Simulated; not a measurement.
Geometry relaxation, with input and output: TaCuN2 (part 1 of 3)

TaCuN2 (R-3m, 4 atoms in the cell), computed with DFT PBE, scalar-relativistic, plane waves, PAW, spin-polarised.

The structure derives from an entry of the Crystallography Open Database.

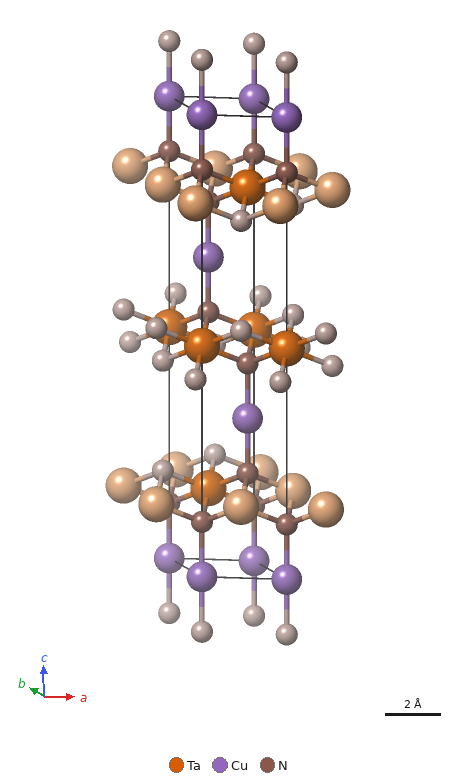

The structure as given in the input (ball-and-stick view of the cell 3 times as large as that of the calculation, set on its symmetry axes, seen slightly off an axis; neighbours outside the cell are drawn fainter). An atom can appear more than once, as a periodic image. Near neighbours in the periodic cell (some may lie outside the picture): Ta has 6 N at 1.99 Å; Cu has 2 N at 2.08 Å; N has 1 Cu at 2.08 Å and 3 Ta at 1.99 Å.

**Input**
```yaml
crystal:
  lattice:
    - [1.5680006827, 0.9052856163, 5.8126690525]
    - [-1.5680006827, 0.9052856163, 5.8126690525]
    - [0.0, -1.8105712325, 5.8126690525]
  atoms:
    - { symbol: Ta, position: [0.5, 0.5, 0.5], spin: 0.05 }
    - { symbol: Cu, position: [0.0, 0.0, 0.0], spin: 0.05 }
    - { symbol: "N", position: [0.119, 0.119, 0.119] }
    - { symbol: "N", position: [0.881, 0.881, 0.881] }
basis:
  ecutwfc: 420
  ecutrho_ratio: 4
kpoints:
  mp_grid: { grid: [8, 8, 8] }
hamiltonian:
  xc: pbe
scf:
  occupations: { method: gaussian, width: 0.05 }
  lower_state_search: "off"
output:
  forces: true
  stress: true
  eigenvalues: true
  populations: true
magnetization:
  spin_polarized: true
relax:
  f_tol: 0.015
  max_steps: 40
  cell: { stress_tol: 0.15, fix: [volume] }
checkpoint:
  read: start.run
  write: ck
  compress: false
  write_wavefunctions: false
  write_every: 100000
```

Machine: 4 threads of Arm Neoverse V1, 24 GiB of memory available, shared host.

Run as:
```bash
dft run input.yaml --threads 4 --pin off --max-ram 8192MiB --backend cpu --events-out ev --progress --plain --runs-dir out
```

**What the program printed**
```
Warning: checkpoint.read: spin seed differs: saved fd2eb2c3a313…, current 0d2f6392dab1…; the loaded state replaces the seed-built initial guess (but the starting_ns of a DFT+U solve that opens without the state's occupation matrices), so the run may converge into the producing seed's basin, or, where the symmetry group that follows from this deck's starting moments and starting_ns does not hold the saved magnetisation, lose that magnetisation at its first build. Where atoms have moved since the state was saved, this difference can also decide whether moments are moved with them. A self-consistent run of this deck without the state starts from its starting moments and, under a DFT+U term, its starting_ns
basis.fft_grid_basis auto: the FFT boxes are laid along the combinations [[1, 0, -1], [0, 1, -1], [0, 0, 1]] of the cell's own vectors, 3.136, 3.136 and 6.088 Å long. The dense box has 24×24×45 points. Along the cell's own vectors, as sized, it would have 45×45×45, 3.52 times as many. Of the 12 symmetry operations that the crystal satisfies within crystal.symmetry.tolerance (time reversal apart; of a slab, those that keep its plane) the dense box along the cell's own vectors carries 12, and the one as laid loses 8 of those. basis.fft_grid_basis: typed keeps the cell's own vectors: state it where this run's energies or levels are differenced outside the engine with another run's, or held beside a run that keeps those vectors.
Engine: dft, aarch64-unknown-linux-gnu
Pseudopotentials: kind: paw
Pseudopotential: Ta, paw, valence charge 13, recommended cutoff 420 eV (normal), Ta.paw
Pseudopotential: Cu, paw, valence charge 19, recommended cutoff 420 eV (normal), Cu.paw
Pseudopotential: N, paw, valence charge 5, recommended cutoff 420 eV (normal), N.paw
Functional definition: PBE
  parameter kappa = 0.804
  parameter beta = 0.06672455060314922
  exchange = pbe_x(kappa = kappa, mu = beta*pi^2/3)
  correlation = pbe_c(beta = beta)
Crystal: 4 atoms, lattice volume = 49.506 Å³
Basis set: ecut = 420 eV, 973 PW (Γ), FFT grids on a1−a3, a2−a3, a3, exchange–correlation on 48×48×90 points (8 copies of the dense FFT grid, shifted against one another)
Bands: 26, of which v1, the nominal top of the filled ones, is band 21 counted from 1 (20 counted from 0)
Symmetry: 12 space group operations
Space group: R-3m (ITA 166), of the structure as read, at distance tolerance 3.7e-5 Å
Magnetic group: BNS 166.97 (UNI 1327), of the structure as read, at distance tolerance 3.7e-5 Å
k-points: 65 of 512
Non-local potential: Ta, projectors of the file, l = 0: 3, l = 1: 2, l = 2: 2, l = 3: 1
Non-local potential: Cu, projectors of the file, l = 0: 3, l = 1: 2, l = 2: 3, l = 3: 1
Non-local potential: N, projectors of the file, l = 0: 2, l = 1: 2, l = 2: 1
PAW form: soft (Blöchl's): semilocal exchange-correlation on the pseudo side does not see the compensation charge
PAW one-centre angular grid: Ta, 590 points (default); XC on 64 Gauss nodes
PAW one-centre angular grid: Cu, 590 points (default); XC on 64 Gauss nodes
PAW one-centre angular grid: N, 110 points (default); XC on 64 Gauss nodes
Initial density: read from a saved state, or passed on in memory by an earlier SCF of this step, an earlier step, the calling program or the single point that the run made first
Stability of the state it starts from, as read at its close in the collinear treatment: not read negative (Ritz values of 1 − χ₀K, real part plus size of imaginary part, from 0.83 to 0.87, by its mixing steps under the symmetry group of the SCF that read it); its run was given moments
Starting moments: Σ|m| = 0.1 μB on 2 of 4 sites; this step starts from the density that it was given
Initial wavefunctions: pseudopotential atomic-orbital guess
Functional: x = pbe(κ = 0.804, μ = 0.2195149727645171), c = pbe(β = 0.06672455060314922)
iter 1 solved again at ethr=1.52e-7 eV; its pass at ethr=3.10e-3 eV (dr2=6.36e-5 eV) is discarded
SCF iter   1: F=—  HF=-17325.999024 eV  |F-HF|=—  |Δ(HF+E_count)|=         —  Δρ=1.40e-6 (↑1.40e-6 ↓1.34e-6)  dr2=2.75e-9  dr2_m=2.51e-11  M=0.000 μB ∫|m|=0.000 μB  β_m=0.30  ethr=1.52e-7  ⟨swp⟩=3.1  Hψ=22834  notcnv=0
eigensolver tolerance schedule: the retry pair's looser diagonalisation over-reported the residual by 23147.90 of it (diagonalisation noise at an unbounded share of the residual, at the tolerance the schedule requests for it); recorded, not acted on — ethr = c·dr2/N_el stays at c = 1.0e-1
preconditioner: auto → none  [insulator: Δε(μ)=0.976 eV  Ē_g=8.562 eV  σ=0.050 eV  W_gap=1.00  n_scr=16 (ndim 8)  ℏωp=26.9 eV  f_vac=0.002  D(μ)=0.00/eV (n_scr^D=0)  ε∞_Penn≈10.9]
SCF iter   2: F=-17325.999024 eV  HF=-17325.999024 eV  |F-HF|=2.71e-9  |Δ(HF+E_count)|=   3.91e-8  Δρ=1.34e-6 (↑1.34e-6 ↓1.29e-6)  dr2=3.12e-9  dr2_m=1.67e-11  M=0.000 μB ∫|m|=0.000 μB  ethr=6.55e-12  ⟨swp⟩=6.6  Hψ=13099  notcnv=0
WARN: the starting moments were not kept: the SCF closed with an absolute magnetisation of 5.6e-6 μB, where they sum to 0.1 μB in size (2 sites). That is at most 0.1 of that sum. Measured as dr2_m measures the in/out step, that magnetisation stands 6.7e-12 eV from none, at or under the dr2_threshold of 1.0e-7 eV: it is no larger than a step whose dr2_m would equal this threshold. The system may hold no moment; this SCF shows only that its start led to no more than that. This SCF took its magnetisation from a saved state (the deck's checkpoint.read, a session's seed or a resume), or from the single point or search that the run made first, and not from the starting moments. Where the run's atoms have moved since that state, how it is taken is a key of its own (checkpoint.density_extrapolation: follow_atoms, where typed, takes the whole of its magnetisation to them with its atoms, but for some exceptions; the density_extrapolation keyword of a session's seed is the same key). To be rid of a resumed run's state, run its deck in a fresh run directory. To be rid of the state of a single point that the run made first, give starting moments in the input or, where a deck that gives them still makes one, type scf.lower_state_search: off. To try another start, run it without that state.
SCF 1 converged in 2 iterations: F = -17325.999024 eV  dr2 = 3.12e-9
  greatest PAW one-centre occupation: 1.000 electrons in one spin orbital (limit 2), on the Cu atom at site 1 (counted from 0), in its partial waves of l = 0
relax step   1: F+E_penalty+E_count = -17325.99902441 eV  Δ(F+E_penalty+E_count) = +0.000e0 eV  max|allowed force component| = 6.571e0 eV/Å  Δτ_max = 0.0000 Å  P = +24.327 GPa  Ω = 49.506 Å³  fix = [volume]  reactions: volume +24.327 GPa  (2 SCF iters, dr2 threshold 1.00e-7 eV, accepted)
Basis set: ecut = 420 eV, 967 PW (Γ), FFT grids on a1−a3, a2−a3, a3, exchange–correlation on 48×48×90 points (8 copies of the dense FFT grid, shifted against one another)
Initial density: handed on by an earlier stage of this run
Initial wavefunctions: those handed on with the density
iter 1 solved again at ethr=5.10e-4 eV; its pass at ethr=3.10e-3 eV (dr2=2.14e-1 eV) is discarded
SCF iter   1: F=—  HF=-17327.496127 eV  |F-HF|=—  |Δ(HF+E_count)|=         —  Δρ=1.23e-2 (↑1.23e-2 ↓1.23e-2)  dr2=2.15e-1  dr2_m=3.08e-6  M=0.000 μB ∫|m|=0.000 μB  β_m=0.30  ethr=5.10e-4  ⟨swp⟩=1.0  Hψ=20382  notcnv=0
preconditioner: auto → none  [insulator: Δε(μ)=0.566 eV  Ē_g=8.499 eV  σ=0.050 eV  W_gap=1.00  n_scr=16 (ndim 8)  ℏωp=26.9 eV  f_vac=0.000  D(μ)=0.00/eV (n_scr^D=0)  ε∞_Penn≈11.0]
SCF iter   2: F=—  HF=-17327.453342 eV  |F-HF|=—  |Δ(HF+E_count)|=   4.28e-2  Δρ=6.53e-3 (↑6.52e-3 ↓6.53e-3)  dr2=4.75e-2  dr2_m=1.56e-6  M=0.000 μB ∫|m|=0.000 μB  β_m=0.34  ethr=5.10e-4  ⟨swp⟩=2.0  Hψ=5288  notcnv=0
SCF iter   3: F=—  HF=-17327.449640 eV  |F-HF|=—  |Δ(HF+E_count)|=   3.70e-3  Δρ=5.41e-3 (↑5.39e-3 ↓5.41e-3)  dr2=3.72e-2  dr2_m=7.11e-7  M=0.000 μB ∫|m|=0.000 μB  β_m=0.36  ethr=1.13e-4  ⟨swp⟩=2.1  Hψ=5385  notcnv=0  defer=13
SCF iter   4: F=—  HF=-17327.447811 eV  |F-HF|=—  |Δ(HF+E_count)|=   1.83e-3  Δρ=2.63e-3 (↑2.62e-3 ↓2.63e-3)  dr2=1.20e-2  dr2_m=2.13e-7  M=0.000 μB ∫|m|=0.000 μB  β_m=0.31  ethr=8.86e-5  ⟨swp⟩=2.0  Hψ=5371  notcnv=0  defer=122
SCF iter   5: F=—  HF=-17327.446722 eV  |F-HF|=—  |Δ(HF+E_count)|=   1.09e-3  Δρ=9.47e-4 (↑9.43e-4 ↓9.47e-4)  dr2=6.37e-4  dr2_m=6.52e-8  M=0.000 μB ∫|m|=0.000 μB  β_m=0.41  ethr=2.86e-5  ⟨swp⟩=2.0  Hψ=4438  notcnv=0  defer=122
SCF iter   6: F=—  HF=-17327.446971 eV  |F-HF|=—  |Δ(HF+E_count)|=   2.49e-4  Δρ=3.59e-4 (↑3.57e-4 ↓3.59e-4)  dr2=9.85e-5  dr2_m=1.10e-8  M=0.000 μB ∫|m|=0.000 μB  β_m=0.44  ethr=1.52e-6  ⟨swp⟩=2.3  Hψ=4161  notcnv=0  defer=122
SCF iter   7: F=—  HF=-17327.446998 eV  |F-HF|=—  |Δ(HF+E_count)|=   2.68e-5  Δρ=4.74e-5 (↑4.73e-5 ↓4.74e-5)  dr2=1.79e-6  dr2_m=6.11e-10  M=0.000 μB ∫|m|=0.000 μB  β_m=0.60  ethr=2.35e-7  ⟨swp⟩=2.0  Hψ=4734  notcnv=0  defer=122
iter 8 did not close the SCF: its close was put off until two iterations running show no level that it waits for move by more than its bar (scf_convergence_deferred on its scf_iter line)
SCF iter   8: F=-17327.446998 eV  HF=-17327.446998 eV  |F-HF|=1.27e-7  |Δ(HF+E_count)|=   6.95e-7  Δρ=1.02e-5 (↑1.02e-5 ↓9.88e-6)  dr2=1.78e-7  dr2_m=6.58e-11  M=0.000 μB ∫|m|=0.000 μB  β_m=0.72  ethr=9.52e-10  ⟨swp⟩=7.9  Hψ=14252  notcnv=0
iter 9 did not close the SCF: its close was put off until two iterations running show no level that it waits for move by more than its bar (scf_convergence_deferred on its scf_iter line)
SCF iter   9: F=-17327.446998 eV  HF=-17327.446998 eV  |F-HF|=4.22e-10  |Δ(HF+E_count)|=   1.55e-8  Δρ=1.10e-6 (↑1.00e-6 ↓1.10e-6)  dr2=7.24e-10  dr2_m=9.84e-12  M=0.000 μB ∫|m|=0.000 μB  β_m=0.79  ethr=4.24e-10  ⟨swp⟩=2.0  Hψ=10254  notcnv=0
SCF iter  10: F=-17327.446998 eV  HF=-17327.446998 eV  |F-HF|=1.09e-11  |Δ(HF+E_count)|=  6.62e-10  Δρ=1.21e-7 (↑9.59e-8 ↓1.21e-7)  dr2=9.47e-12  dr2_m=1.30e-12  M=0.000 μB ∫|m|=0.000 μB  ethr=1.72e-12  ⟨swp⟩=1.0  Hψ=8636  notcnv=0
the starting moments were not kept: the SCF closed with an absolute magnetisation of 1.1e-6 μB, where they sum to 0.1 μB in size (2 sites). That is at most 0.1 of that sum. Measured as dr2_m measures the in/out step, that magnetisation stands 3.6e-13 eV from none, at or under the dr2_threshold of 4.0e-7 eV: it is no larger than a step whose dr2_m would equal this threshold.
SCF 2 converged in 10 iterations: F = -17327.446998 eV  dr2 = 9.47e-12
relax step   2: F+E_penalty+E_count = -17327.44699838 eV  Δ(F+E_penalty+E_count) = -1.448e0 eV  max|allowed force component| = 1.281e0 eV/Å  Δτ_max = 0.1983 Å  P = +5.267 GPa  Ω = 49.506 Å³  energy of the carried Pulay correction = +4.402e-17 eV  fix = [volume]  reactions: volume +5.267 GPa  (10 SCF iters, dr2 threshold 4.00e-7 eV, accepted)
iter 1 solved again at ethr=9.80e-5 eV; its pass at ethr=3.10e-3 eV (dr2=4.12e-2 eV) is discarded
SCF iter   1: F=—  HF=-17327.559877 eV  |F-HF|=—  |Δ(HF+E_count)|=         —  Δρ=5.68e-3 (↑5.68e-3 ↓5.66e-3)  dr2=4.18e-2  dr2_m=4.30e-6  M=0.000 μB ∫|m|=0.000 μB  β_m=0.30  ethr=9.80e-5  ⟨swp⟩=1.0  Hψ=18819  notcnv=0
preconditioner: auto → none  [insulator: Δε(μ)=0.445 eV  Ē_g=8.531 eV  σ=0.050 eV  W_gap=1.00  n_scr=16 (ndim 8)  ℏωp=26.9 eV  f_vac=0.001  D(μ)=0.00/eV (n_scr^D=0)  ε∞_Penn≈11.0]
SCF iter   2: F=—  HF=-17327.553336 eV  |F-HF|=—  |Δ(HF+E_count)|=   6.54e-3  Δρ=2.65e-3 (↑2.65e-3 ↓2.64e-3)  dr2=1.04e-2  dr2_m=2.18e-6  M=0.000 μB ∫|m|=0.000 μB  β_m=0.28  ethr=9.80e-5  ⟨swp⟩=2.0  Hψ=5434  notcnv=0
SCF iter   3: F=—  HF=-17327.551712 eV  |F-HF|=—  |Δ(HF+E_count)|=   1.62e-3  Δρ=2.27e-3 (↑2.27e-3 ↓2.25e-3)  dr2=6.29e-3  dr2_m=1.36e-6  M=0.000 μB ∫|m|=0.000 μB  β_m=0.28  ethr=2.49e-5  ⟨swp⟩=2.0  Hψ=5398  notcnv=0  defer=38
SCF iter   4: F=—  HF=-17327.551070 eV  |F-HF|=—  |Δ(HF+E_count)|=   6.42e-4  Δρ=1.05e-3 (↑1.05e-3 ↓1.04e-3)  dr2=1.28e-3  dr2_m=6.44e-7  M=0.000 μB ∫|m|=0.000 μB  β_m=0.30  ethr=1.50e-5  ⟨swp⟩=1.4  Hψ=4243  notcnv=0  defer=38
SCF iter   5: F=—  HF=-17327.550921 eV  |F-HF|=—  |Δ(HF+E_count)|=   1.50e-4  Δρ=3.48e-4 (↑3.48e-4 ↓3.39e-4)  dr2=9.62e-5  dr2_m=1.29e-7  M=0.000 μB ∫|m|=0.000 μB  β_m=0.45  ethr=3.04e-6  ⟨swp⟩=2.0  Hψ=3932  notcnv=0  defer=38
SCF iter   6: F=—  HF=-17327.550949 eV  |F-HF|=—  |Δ(HF+E_count)|=   2.87e-5  Δρ=6.94e-5 (↑6.94e-5 ↓6.78e-5)  dr2=5.40e-6  dr2_m=9.32e-9  M=0.000 μB ∫|m|=0.000 μB  β_m=0.42  ethr=2.29e-7  ⟨swp⟩=2.6  Hψ=5510  notcnv=0  defer=38
iter 7 did not close the SCF: its close was put off for a magnetic moment that had not settled (scf_convergence_deferred on its scf_iter line)
SCF iter   7: F=-17327.550951 eV  HF=-17327.550951 eV  |F-HF|=1.11e-7  |Δ(HF+E_count)|=   1.76e-6  Δρ=1.88e-5 (↑1.83e-5 ↓1.88e-5)  dr2=3.31e-7  dr2_m=1.17e-9  M=0.000 μB ∫|m|=0.000 μB  β_m=0.61  ethr=9.52e-10  ⟨swp⟩=6.0  Hψ=14844  notcnv=0
iter 8 did not close the SCF: its close was put off until two iterations running show no level that it waits for move by more than its bar (scf_convergence_deferred on its scf_iter line)
SCF iter   8: F=-17327.550951 eV  HF=-17327.550951 eV  |F-HF|=2.29e-8  |Δ(HF+E_count)|=   2.06e-7  Δρ=7.14e-6 (↑6.78e-6 ↓7.14e-6)  dr2=5.61e-8  dr2_m=1.59e-10  M=0.000 μB ∫|m|=0.000 μB  β_m=0.69  ethr=7.87e-10  ⟨swp⟩=2.0  Hψ=10519  notcnv=0
SCF iter   9: F=-17327.550951 eV  HF=-17327.550951 eV  |F-HF|=6.91e-11  |Δ(HF+E_count)|=   9.95e-9  Δρ=6.48e-7 (↑5.31e-7 ↓6.48e-7)  dr2=2.71e-10  dr2_m=1.44e-11  M=0.000 μB ∫|m|=0.000 μB  ethr=1.34e-10  ⟨swp⟩=2.1  Hψ=9140  notcnv=0
the starting moments were not kept: the SCF closed with an absolute magnetisation of 4.1e-6 μB, where they sum to 0.1 μB in size (2 sites). That is at most 0.1 of that sum. Measured as dr2_m measures the in/out step, that magnetisation stands 3.0e-12 eV from none, at or under the dr2_threshold of 4.0e-7 eV: it is no larger than a step whose dr2_m would equal this threshold.
SCF 3 converged in 9 iterations: F = -17327.550951 eV  dr2 = 2.71e-10
relax step   3: F+E_penalty+E_count = -17327.55095127 eV  Δ(F+E_penalty+E_count) = -1.040e-1 eV  max|allowed force component| = 4.651e-2 eV/Å  Δτ_max = 0.0307 Å  P = +3.739 GPa  Ω = 49.506 Å³  energy of the carried Pulay correction = -2.201e-17 eV  fix = [volume]  reactions: volume +3.739 GPa  (9 SCF iters, dr2 threshold 4.00e-7 eV, accepted)
iter 1 solved again at ethr=2.44e-6 eV; its pass at ethr=3.10e-3 eV (dr2=1.02e-3 eV) is discarded
```

Run time: the PBE fixed-volume relaxation behind this (4 atoms in its input) needed 17 s of wall time on 4 threads of Arm Neoverse V1. The machine was shared, so the time is rough. The program was a development build.
